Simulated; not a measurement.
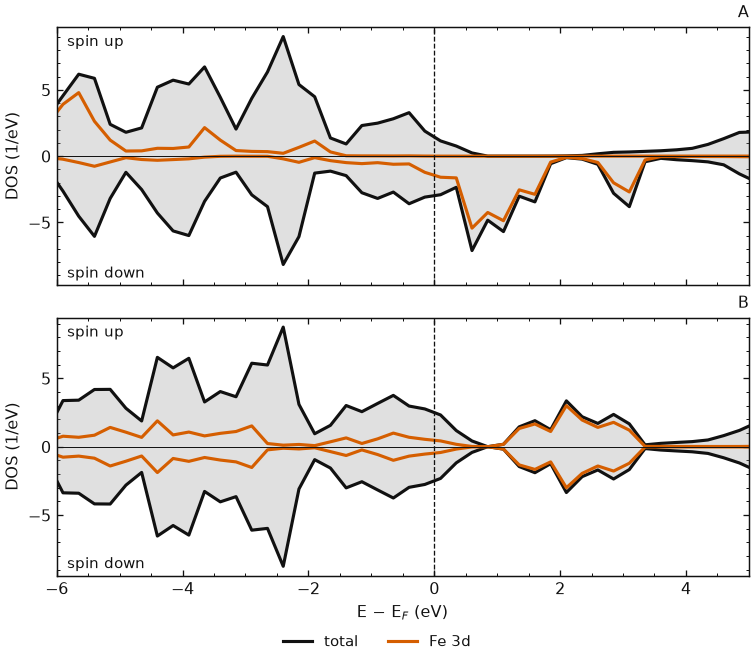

Spin-resolved densities of states of FeCuSO, space group P4/nmm (No. 129), 8 atoms in the cell, in two magnetic states on the same cell (spin down negative; each from its own Fermi level). Computed with an electronic-structure code: DFT with r2SCAN, PAW plane waves, Ueff = 1.36 eV on Fe d, spin-polarised, 6×6×3 k mesh, 500 eV cutoff, Fermi-Dirac smearing of 0.1 eV.

Question: Which panel is which state: antiferromagnetic and ferromagnetic?

Answer: A is ferromagnetic (net moment 8.8 μB, local moments 8.9 μB in all, metal); B is antiferromagnetic (net moment 0.0 μB, local moments 7.6 μB in all, metal). Unequal spin channels mark a net moment; equal ones mean that moments cancel or are absent.

Question: Which of these states is lowest in energy?

Answer: The two lowest lie within 8 meV an atom, the antiferromagnetic one lower, which is too close to call at this level.

Of two timed runs behind this (inputs of 8 atoms), the shorter needed 2 min of wall time and the longer 4.3 min, on one thread (processor not recorded). The program was a development build.
